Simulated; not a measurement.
Eu2Co4GeSi3: single-point calculation (part 1 of 2)

Eu2Co4GeSi3 (P4mm, 10 atoms in the cell), computed with DFT PBE, scalar-relativistic, plane waves, PAW, spin-polarised.

The structure derives from a Materials Project entry. Figures and captions count atoms from 1; the log counts them from 0 in places.

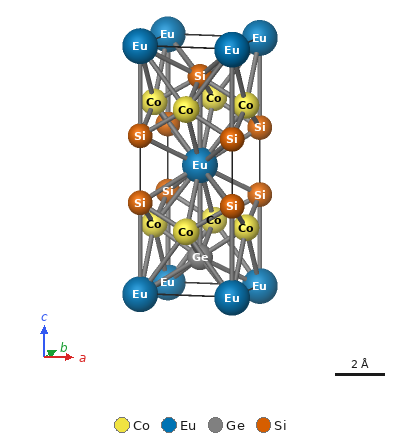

*The input geometry (ball-and-stick view of the cell of the calculation, seen slightly off an axis). An atom can appear more than once, as a periodic image.*

**Summary**

```tsv
quantity	value
outcome	converged
space group (tolerance 0.01 Å)	P4mm (99)
electrons treated	128
free energy	−44246.2785 eV
Fermi energy	13.872 eV
gap on the k-point mesh	none (metallic)
net moment of the cell	13.51 μB
integrated absolute moment	14.02 μB
pressure	−1.00 GPa
largest force (length of the vector)	0.098 eV/Å
hardware	8 threads of Arm Neoverse V1, 24 GiB of memory available, shared host
wall time	19 s (CPU time 2.3 min)
peak memory	1 GiB
```

**Notes**

The electronic state found may not be the lowest one.

**Input**
```yaml
crystal:
  lattice:
    - [3.94102357, 0.0, 0.0]
    - [0.0, 3.94102357, 0.0]
    - [0.0, 0.0, 10.26765841]
  atoms:
    - { symbol: Co, position: [0.0, 0.5, 0.25593], spin: 1.5 }
    - { symbol: Co, position: [0.5, 0.0, 0.749048], spin: 1.5 }
    - { symbol: Co, position: [0.5, 0.0, 0.25593], spin: 1.5 }
    - { symbol: Co, position: [0.0, 0.5, 0.749048], spin: 1.5 }
    - { symbol: Eu, position: [0.0, 0.0, 0.997491], spin: 7.0 }
    - { symbol: Eu, position: [0.5, 0.5, 0.501085], spin: 7.0 }
    - { symbol: Ge, position: [0.5, 0.5, 0.130454] }
    - { symbol: Si, position: [0.0, 0.0, 0.636324] }
    - { symbol: Si, position: [0.0, 0.0, 0.365882] }
    - { symbol: Si, position: [0.5, 0.5, 0.858807] }
basis:
  ecutwfc: 420
kpoints:
  mp_grid: { grid: [4, 4, 2] }
hamiltonian:
  xc: pbe
scf:
  occupations: { method: gaussian, width: 0.1 }
  lower_state_search: "off"
output:
  forces: true
  stress: true
  eigenvalues: true
  populations: true
  hubbard: { sites: [{ species: Eu, l: f }] }
magnetization:
  spin_polarized: true
```

Run as:
```bash
dft run input.yaml --threads 8 --pin off --max-ram 14336MiB --backend cpu --events-out ev --progress --plain --runs-dir out
```

**Log**
```
Eu: projections on atomic orbitals take those of the free atom [Kr 4d10] 4f7 5s2 5p6 5d0 6s2, of charge +0.00 (hamiltonian.pseudopotentials.projection_atoms); the dataset's partial waves leave at most 1.0e-3 of an orbital's norm unspanned inside its sphere
Engine: dft, aarch64-unknown-linux-gnu
Pseudopotentials: kind: paw
Pseudopotential: Co, paw, valence charge 17, recommended cutoff 420 eV (normal), Co.paw
Pseudopotential: Eu, paw, valence charge 17, recommended cutoff 420 eV (normal), Eu.paw
Pseudopotential: Ge, paw, valence charge 14, recommended cutoff 420 eV (normal), Ge.paw
Pseudopotential: Si, paw, valence charge 4, recommended cutoff 420 eV (normal), Si.paw
Functional definition: PBE
  parameter kappa = 0.804
  parameter beta = 0.06672455060314922
  exchange = pbe_x(kappa = kappa, mu = beta*pi^2/3)
  correlation = pbe_c(beta = beta)
Crystal: 10 atoms, lattice volume = 159.474 Å³
Basis set: ecut = 420 eV, 3147 PW (Γ), exchange–correlation on 54×54×144 points (8 copies of the dense FFT grid, shifted against one another)
Bands: 89, of which v1, the nominal top of the filled ones, is band 64 counted from 1 (63 counted from 0)
Symmetry: 8 space group operations
Space group: P4mm (ITA 99), of the structure as read, at distance tolerance 5.4e-5 Å
Magnetic group: BNS 99.163 (UNI 823), of the structure as read, at distance tolerance 5.4e-5 Å
k-points: 12 of 32
Non-local potential: Co, projectors of the file, l = 0: 3, l = 1: 2, l = 2: 3, l = 3: 1
Non-local potential: Eu, projectors of the file, l = 0: 3, l = 1: 2, l = 2: 2, l = 3: 3
Non-local potential: Ge, projectors of the file, l = 0: 2, l = 1: 2, l = 2: 3, l = 3: 1
Non-local potential: Si, projectors of the file, l = 0: 2, l = 1: 2, l = 2: 2
PAW form: soft (Blöchl's): semilocal exchange-correlation on the pseudo side does not see the compensation charge
PAW one-centre angular grid: Co, 590 points (default); XC on 64 Gauss nodes
PAW one-centre angular grid: Eu, 590 points (default); XC on 64 Gauss nodes
PAW one-centre angular grid: Ge, 590 points (default); XC on 64 Gauss nodes
PAW one-centre angular grid: Si, 110 points (default); XC on 64 Gauss nodes
Initial density: superposition of atomic densities (chi_scale 0.1, normalization cell)
Starting moments: Σ|m| = 20 μB on 6 of 10 sites
Initial wavefunctions: pseudopotential atomic-orbital guess
Functional: x = pbe(κ = 0.804, μ = 0.2195149727645171), c = pbe(β = 0.06672455060314922)
SCF iter   1: F=—  HF=-44244.351767 eV  |F-HF|=—  |Δ(HF+E_count)|=         —  Δρ=2.27e-1 (↑7.62e-2 ↓2.27e-1)  dr2=1.22e2  dr2_m=2.12e1  M=12.534 μB ∫|m|=12.732 μB  β_m=0.30  ethr=3.10e-3  ⟨swp⟩=5.8  Hψ=8669  notcnv=0  defer=12
preconditioner: auto → Kerker (q_TF=auto, 2.630 Å⁻¹)  [metal: Δε(μ)=0.005 eV  Ē_g=10.546 eV  σ=0.100 eV  W_gap=0.03  n_scr=56 (ndim 8)  ℏωp=28.2 eV  f_vac=0.000  D(μ)=43.47/eV (n_scr^D=930)]
spin=Collinear: Kerker preconditioning applied to the charge; magnetization (m = ρ↑ − ρ↓) channel mixes plain (no charge-response kernel on spin).
SCF iter   2: F=—  HF=-44279.394424 eV  |F-HF|=—  |Δ(HF+E_count)|=    3.50e1  Δρ=6.83e-1 (↑3.82e-1 ↓6.83e-1)  dr2=1.79e3  dr2_m=5.44e1  M=6.000 μB ∫|m|=6.327 μB  β_m=0.30  ethr=3.10e-3  ⟨swp⟩=3.8  Hψ=5496  notcnv=0  defer=243
SCF iter   3: F=—  HF=-44245.063917 eV  |F-HF|=—  |Δ(HF+E_count)|=    3.43e1  Δρ=2.87e-1 (↑2.87e-1 ↓2.47e-1)  dr2=3.56e2  dr2_m=4.68e1  M=10.721 μB ∫|m|=10.893 μB  β_m=0.30  ethr=3.10e-3  ⟨swp⟩=4.0  Hψ=4783  notcnv=0  defer=276
SCF iter   4: F=—  HF=-44248.740124 eV  |F-HF|=—  |Δ(HF+E_count)|=    3.68e0  Δρ=4.08e-1 (↑4.08e-1 ↓2.00e-1)  dr2=5.61e2  dr2_m=6.50e1  M=8.957 μB ∫|m|=9.138 μB  β_m=0.30  ethr=3.10e-3  ⟨swp⟩=3.6  Hψ=4211  notcnv=0  defer=234
SCF iter   5: F=—  HF=-44243.376441 eV  |F-HF|=—  |Δ(HF+E_count)|=    5.36e0  Δρ=2.09e-1 (↑2.09e-1 ↓1.84e-1)  dr2=1.02e1  dr2_m=5.54e1  M=15.137 μB ∫|m|=15.547 μB  β_m=0.30  ethr=3.10e-3  ⟨swp⟩=3.2  Hψ=4172  notcnv=0  defer=237
SCF iter   6: F=—  HF=-44248.119217 eV  |F-HF|=—  |Δ(HF+E_count)|=    4.74e0  Δρ=2.19e-1 (↑2.19e-1 ↓1.47e-1)  dr2=8.77e1  dr2_m=3.50e1  M=16.157 μB ∫|m|=16.638 μB  β_m=0.30  ethr=3.10e-3  ⟨swp⟩=3.5  Hψ=3988  notcnv=0  defer=249
SCF iter   7: F=—  HF=-44247.499808 eV  |F-HF|=—  |Δ(HF+E_count)|=   6.19e-1  Δρ=1.78e-1 (↑1.78e-1 ↓8.96e-2)  dr2=2.85e1  dr2_m=2.33e1  M=15.640 μB ∫|m|=16.142 μB  β_m=0.30  ethr=3.10e-3  ⟨swp⟩=2.1  Hψ=3108  notcnv=0  defer=252
SCF iter   8: F=—  HF=-44247.074058 eV  |F-HF|=—  |Δ(HF+E_count)|=   4.26e-1  Δρ=1.39e-1 (↑1.39e-1 ↓5.96e-2)  dr2=1.10e1  dr2_m=1.42e1  M=15.413 μB ∫|m|=15.877 μB  β_m=0.30  ethr=3.10e-3  ⟨swp⟩=2.5  Hψ=2830  notcnv=0  defer=252
SCF iter   9: F=—  HF=-44246.876962 eV  |F-HF|=—  |Δ(HF+E_count)|=   1.97e-1  Δρ=1.10e-1 (↑1.10e-1 ↓4.15e-2)  dr2=8.42e0  dr2_m=8.24e0  M=15.268 μB ∫|m|=15.703 μB  β_m=0.30  ethr=3.10e-3  ⟨swp⟩=2.2  Hψ=2766  notcnv=0  defer=232
SCF iter  10: F=—  HF=-44246.545366 eV  |F-HF|=—  |Δ(HF+E_count)|=   3.32e-1  Δρ=8.44e-2 (↑8.44e-2 ↓2.92e-2)  dr2=5.95e0  dr2_m=4.63e0  M=15.051 μB ∫|m|=15.478 μB  β_m=0.30  ethr=3.10e-3  ⟨swp⟩=2.8  Hψ=2563  notcnv=0  defer=233
Mixer restart at iter 10: flushing history
spin-set hold released at iteration 10 (site moments contracting): the magnetisation degrees of freedom join the quasi-Newton model from the next iteration; the mixer history was flushed
SCF iter  11: F=—  HF=-44246.601608 eV  |F-HF|=—  |Δ(HF+E_count)|=   5.62e-2  Δρ=1.09e-1 (↑1.09e-1 ↓4.97e-2)  dr2=3.82e1  dr2_m=3.00e0  M=12.915 μB ∫|m|=13.254 μB  β_m=0.16  ethr=3.10e-3  ⟨swp⟩=3.3  Hψ=4284  notcnv=0  defer=239  recentre
SCF iter  12: F=—  HF=-44246.447451 eV  |F-HF|=—  |Δ(HF+E_count)|=   1.54e-1  Δρ=7.36e-2 (↑7.36e-2 ↓2.28e-2)  dr2=4.91e0  dr2_m=3.33e0  M=14.963 μB ∫|m|=15.376 μB  β_m=0.11  ethr=3.10e-3  ⟨swp⟩=3.2  Hψ=4299  notcnv=0  defer=221
SCF iter  13: F=—  HF=-44246.321836 eV  |F-HF|=—  |Δ(HF+E_count)|=   1.26e-1  Δρ=4.97e-2 (↑4.97e-2 ↓1.95e-2)  dr2=2.24e0  dr2_m=1.67e0  M=14.370 μB ∫|m|=14.834 μB  β_m=0.21  ethr=3.10e-3  ⟨swp⟩=2.8  Hψ=2936  notcnv=0  defer=238
SCF iter  14: F=—  HF=-44246.293898 eV  |F-HF|=—  |Δ(HF+E_count)|=   2.79e-2  Δρ=4.81e-2 (↑4.81e-2 ↓1.37e-2)  dr2=2.36e0  dr2_m=1.36e0  M=14.527 μB ∫|m|=14.951 μB  β_m=0.06  ethr=1.75e-3  ⟨swp⟩=2.9  Hψ=3117  notcnv=0  defer=238
SCF iter  15: F=—  HF=-44246.205358 eV  |F-HF|=—  |Δ(HF+E_count)|=   8.85e-2  Δρ=2.12e-2 (↑2.12e-2 ↓1.66e-2)  dr2=3.22e-1  dr2_m=4.76e-1  M=14.014 μB ∫|m|=14.460 μB  β_m=0.17  ethr=1.75e-3  ⟨swp⟩=2.6  Hψ=2802  notcnv=0  defer=245
SCF iter  16: F=—  HF=-44246.432721 eV  |F-HF|=—  |Δ(HF+E_count)|=   2.27e-1  Δρ=9.05e-2 (↑9.05e-2 ↓1.93e-2)  dr2=1.94e1  dr2_m=2.89e0  M=13.013 μB ∫|m|=13.308 μB  β_m=0.12  ethr=2.51e-4  ⟨swp⟩=3.1  Hψ=4033  notcnv=0  defer=244  recentre
SCF iter  17: F=—  HF=-44246.274330 eV  |F-HF|=—  |Δ(HF+E_count)|=   1.58e-1  Δρ=2.05e-2 (↑2.05e-2 ↓8.46e-3)  dr2=8.47e-1  dr2_m=2.24e-1  M=13.755 μB ∫|m|=14.136 μB  β_m=0.17  ethr=2.51e-4  ⟨swp⟩=3.2  Hψ=4545  notcnv=0  defer=229
SCF iter  18: F=—  HF=-44246.333718 eV  |F-HF|=—  |Δ(HF+E_count)|=   5.94e-2  Δρ=2.32e-2 (↑2.32e-2 ↓1.30e-3)  dr2=1.02e0  dr2_m=2.11e-1  M=13.866 μB ∫|m|=14.247 μB  β_m=0.58  ethr=2.51e-4  ⟨swp⟩=3.0  Hψ=4054  notcnv=0  defer=232
SCF iter  19: F=—  HF=-44246.361601 eV  |F-HF|=—  |Δ(HF+E_count)|=   2.79e-2  Δρ=4.89e-2 (↑4.89e-2 ↓8.98e-3)  dr2=5.66e0  dr2_m=8.20e-1  M=13.220 μB ∫|m|=13.524 μB  β_m=0.46  ethr=2.51e-4  ⟨swp⟩=2.9  Hψ=3234  notcnv=0  defer=245  recentre
SCF iter  20: F=—  HF=-44246.332149 eV  |F-HF|=—  |Δ(HF+E_count)|=   2.95e-2  Δρ=3.32e-2 (↑3.32e-2 ↓5.56e-3)  dr2=2.64e0  dr2_m=3.98e-1  M=13.276 μB ∫|m|=13.720 μB  β_m=0.35  ethr=2.51e-4  ⟨swp⟩=2.4  Hψ=3018  notcnv=0  defer=244
SCF iter  21: F=—  HF=-44246.307533 eV  |F-HF|=—  |Δ(HF+E_count)|=   2.46e-2  Δρ=2.58e-2 (↑2.58e-2 ↓3.62e-3)  dr2=1.54e0  dr2_m=2.32e-1  M=13.234 μB ∫|m|=13.754 μB  β_m=0.29  ethr=2.51e-4  ⟨swp⟩=2.3  Hψ=2800  notcnv=0  defer=238
SCF iter  22: F=—  HF=-44246.283040 eV  |F-HF|=—  |Δ(HF+E_count)|=   2.45e-2  Δρ=9.19e-3 (↑9.19e-3 ↓1.51e-3)  dr2=2.27e-1  dr2_m=2.90e-2  M=13.452 μB ∫|m|=13.938 μB  β_m=0.24  ethr=2.51e-4  ⟨swp⟩=1.9  Hψ=2195  notcnv=0  defer=238
SCF iter  23: F=—  HF=-44246.278334 eV  |F-HF|=—  |Δ(HF+E_count)|=   4.71e-3  Δρ=1.66e-3 (↑1.66e-3 ↓4.25e-4)  dr2=4.04e-3  dr2_m=1.00e-3  M=13.528 μB ∫|m|=13.984 μB  β_m=0.31  ethr=1.77e-4  ⟨swp⟩=2.0  Hψ=2160  notcnv=0  defer=238
SCF iter  24: F=—  HF=-44246.278329 eV  |F-HF|=—  |Δ(HF+E_count)|=   5.11e-6  Δρ=9.40e-4 (↑9.40e-4 ↓2.90e-4)  dr2=1.27e-3  dr2_m=3.22e-4  M=13.539 μB ∫|m|=14.014 μB  β_m=0.50  ethr=3.16e-6  ⟨swp⟩=2.0  Hψ=2935  notcnv=0  defer=239
SCF iter  25: F=—  HF=-44246.278753 eV  |F-HF|=—  |Δ(HF+E_count)|=   4.25e-4  Δρ=2.33e-3 (↑2.33e-3 ↓3.79e-4)  dr2=1.28e-2  dr2_m=1.83e-3  M=13.531 μB ∫|m|=14.018 μB  β_m=0.43  ethr=9.90e-7  ⟨swp⟩=1.9  Hψ=2615  notcnv=0  defer=239  recentre
SCF iter  26: F=—  HF=-44246.278474 eV  |F-HF|=—  |Δ(HF+E_count)|=   2.79e-4  Δρ=4.49e-4 (↑4.49e-4 ↓3.45e-4)  dr2=8.12e-4  dr2_m=7.48e-5  M=13.523 μB ∫|m|=14.013 μB  β_m=0.44  ethr=9.90e-7  ⟨swp⟩=2.0  Hψ=2527  notcnv=0  defer=239
SCF iter  27: F=—  HF=-44246.278487 eV  |F-HF|=—  |Δ(HF+E_count)|=   1.34e-5  Δρ=6.71e-4 (↑6.71e-4 ↓1.61e-4)  dr2=1.04e-3  dr2_m=1.54e-4  M=13.523 μB ∫|m|=14.014 μB  β_m=0.36  ethr=6.35e-7  ⟨swp⟩=1.8  Hψ=2327  notcnv=0  defer=239
SCF iter  28: F=—  HF=-44246.278469 eV  |F-HF|=—  |Δ(HF+E_count)|=   1.79e-5  Δρ=5.39e-4 (↑5.39e-4 ↓1.19e-4)  dr2=6.06e-4  dr2_m=1.21e-4  M=13.519 μB ∫|m|=14.012 μB  β_m=0.68  ethr=6.35e-7  ⟨swp⟩=1.1  Hψ=1923  notcnv=0  defer=239
SCF iter  29: F=—  HF=-44246.278481 eV  |F-HF|=—  |Δ(HF+E_count)|=   1.14e-5  Δρ=3.06e-4 (↑3.06e-4 ↓1.79e-4)  dr2=2.94e-4  dr2_m=1.71e-5  M=13.516 μB ∫|m|=14.013 μB  β_m=0.53  ethr=4.73e-7  ⟨swp⟩=1.7  Hψ=1989  notcnv=0  defer=239
SCF iter  30: F=—  HF=-44246.278484 eV  |F-HF|=—  |Δ(HF+E_count)|=   3.29e-6  Δρ=2.48e-4 (↑2.48e-4 ↓9.64e-5)  dr2=1.42e-4  dr2_m=2.10e-5  M=13.518 μB ∫|m|=14.020 μB  β_m=0.43  ethr=2.30e-7  ⟨swp⟩=2.0  Hψ=2499  notcnv=0  defer=239
SCF iter  31: F=—  HF=-44246.278488 eV  |F-HF|=—  |Δ(HF+E_count)|=   4.08e-6  Δρ=1.20e-4 (↑1.20e-4 ↓5.01e-5)  dr2=4.00e-5  dr2_m=4.29e-6  M=13.516 μB ∫|m|=14.020 μB  β_m=0.52  ethr=1.11e-7  ⟨swp⟩=1.1  Hψ=1920  notcnv=0  defer=239
SCF iter  32: F=—  HF=-44246.278485 eV  |F-HF|=—  |Δ(HF+E_count)|=   3.01e-6  Δρ=1.29e-4 (↑1.29e-4 ↓2.38e-5)  dr2=3.83e-5  dr2_m=5.96e-6  M=13.515 μB ∫|m|=14.021 μB  β_m=0.52  ethr=3.13e-8  ⟨swp⟩=1.3  Hψ=2006  notcnv=0  defer=240
SCF iter  33: F=—  HF=-44246.278484 eV  |F-HF|=—  |Δ(HF+E_count)|=   1.04e-6  Δρ=2.91e-5 (↑2.91e-5 ↓7.04e-6)  dr2=1.77e-6  dr2_m=3.52e-7  M=13.514 μB ∫|m|=14.020 μB  β_m=0.49  ethr=2.99e-8  ⟨swp⟩=1.1  Hψ=1896  notcnv=0  defer=240
SCF iter  34: F=—  HF=-44246.278484 eV  |F-HF|=—  |Δ(HF+E_count)|=   5.45e-8  Δρ=1.11e-5 (↑1.11e-5 ↓6.94e-6)  dr2=5.10e-7  dr2_m=3.47e-8  M=13.514 μB ∫|m|=14.020 μB  β_m=0.44  ethr=1.38e-9  ⟨swp⟩=2.0  Hψ=2181  notcnv=0  defer=240
SCF iter  35: F=—  HF=-44246.278484 eV  |F-HF|=—  |Δ(HF+E_count)|=   8.43e-9  Δρ=9.71e-6 (↑9.71e-6 ↓4.12e-6)  dr2=2.93e-7  dr2_m=2.95e-8  M=13.514 μB ∫|m|=14.020 μB  β_m=0.41  ethr=3.98e-10  ⟨swp⟩=1.4  Hψ=1947  notcnv=0  defer=240
SCF iter  36: F=-44246.278484 eV  HF=-44246.278484 eV  |F-HF|=6.29e-8  |Δ(HF+E_count)|=   4.84e-9  Δρ=5.16e-6 (↑5.16e-6 ↓1.96e-6)  dr2=6.62e-8  dr2_m=9.25e-9  M=13.514 μB ∫|m|=14.020 μB  ethr=7.81e-11  ⟨swp⟩=10.9  Hψ=9882  notcnv=0
SCF 1 converged in 36 iterations: F = -44246.278484 eV  dr2 = 6.62e-8
  greatest PAW one-centre occupation: 1.000 electrons in one spin orbital (limit 2), on the Co atom at site 0 (counted from 0), in its partial waves of l = 1
```
